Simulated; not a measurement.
## Single-point calculation of LiSiNH4

System: LiSiNH4.
Method: RKS wB97M-V/def2-TZVPP.

The geometry comes from this level: PBE0-D4/def2-TZVP.

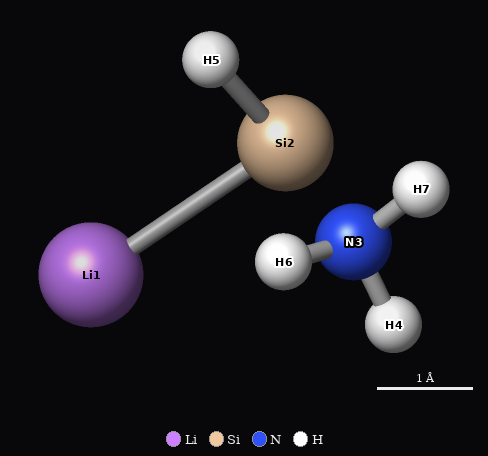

Figure 1. The structure as given in the input (ball-and-stick view, seen at a tilt; atoms are numbered from 1 in the order of the input). Sticks mark near contacts.

## The input
```yaml
crystal:
  periodic: [false, false, false]
  atoms:
    - {symbol: Li, position_ang: [-2.587618, 1.184408, 0.179675]}
    - {symbol: Si, position_ang: [-0.663181, -0.328337, -0.556369]}
    - {symbol: N, position_ang: [0.642689, -0.152285, 1.031529]}
    - {symbol: H, position_ang: [0.278994, -0.648636, 1.836083]}
    - {symbol: H, position_ang: [0.104700, 0.816078, -1.232947]}
    - {symbol: H, position_ang: [0.788179, 0.815222, 1.287409]}
    - {symbol: H, position_ang: [1.534300, -0.563712, 0.779448]}
basis:
  gaussian: {orbitals: def2-TZVPP}
hamiltonian: {xc: {name: wB97M-V}}
```

Launch command:
```bash
dft run in.yaml --threads 2 --pin off --events-out ev --progress --plain --max-ram 4352MiB
```

## Log
```
Functional definition: wB97M-V
  name "wB97M-V"
  cite "Mardirossian & Head-Gordon, J. Chem. Phys. 144, 214110 (2016) doi:10.1063/1.4952647"
  cite "Becke, J. Chem. Phys. 107, 8554 (1997) doi:10.1063/1.475007"
  cite "Vydrov & Van Voorhis, J. Chem. Phys. 133, 244103 (2010) doi:10.1063/1.3521275"
  # Of w^i u^j: cxij and so on, Table III.
  parameter omega = 0.3/bohr
  parameter cx = 0.15
  parameter cx01 = 1.007
  parameter cx10 = 0.259
  parameter css00 = 0.443
  parameter css04 = -1.437
  parameter css10 = -4.535
  parameter css20 = -3.390
  parameter css43 = 4.278
  parameter cos00 = 1.000
  parameter cos10 = 1.358
  parameter cos20 = 2.924
  parameter cos21 = -8.812
  parameter cos60 = -1.390
  parameter cos61 = 9.142
  parameter b = 6.0
  parameter c = 0.01
  gx(w, u) = 1 - cx + cx01*u + cx10*w
  gss(w, u) = css00 + css04*u^4 + css10*w + css20*w^2 + css43*w^4*u^3
  gos(w, u) = cos00 + cos10*w + (cos20 + cos21*u)*w^2 + (cos60 + cos61*u)*w^6
  exchange = spin_sum(e_x_unif_sr(omega)*gx(b97_w, b97_u_x)) + cx*exact_x_sr(omega) + exact_x_lr(omega)
  correlation = spin_sum(e_c_pw_mod_same_spin*gss(b97_w, b97_u_same))
      + integral(e_c_pw_mod_opposite_spin*gos(b97_w_opposite, b97_u_opposite)) + vv10(b, c)
827 factors; their error is unknown
229 factors; integrals over basis functions are off by at most 4.6e-5 eV
mean field evaluation 1: about -9631.8345 eV, gradient 3.9e1 eV
mean field evaluation 2: about -9632.6954 eV, gradient 3.5e1 eV
mean field evaluation 4: about -9635.0453 eV, gradient 9.2e-1 eV
mean field evaluation 8: about -9635.0527 eV, gradient 2.2e-1 eV
mean field evaluation 16: about -9635.0528 eV, gradient 1.8e-4 eV
mean field -9635.05282288 eV, -354.0816603675 hartree, gradient 1.9e-5 eV, S^2 0.000000; 0 other end points of the search recorded, 0 dependent functions left out
reference -9635.05287974 eV, -354.0816624571 hartree; 14, 14 occupied and 134, 134 virtual orbitals, 827 factors
Total energy: -9635.05287974 eV, -354.0816624571 hartree
```

## Key numbers

| quantity | value |
| --- | --- |
| outcome | converged |
| total energy | −9635.0529 eV |
| SCF solution under orbital rotations | stable |
| hardware | 2 threads of Arm Neoverse V2, 23 GiB of memory available, shared host |
| wall time | 6 s (CPU time 12 s) |
| peak memory | 0.33 GiB |
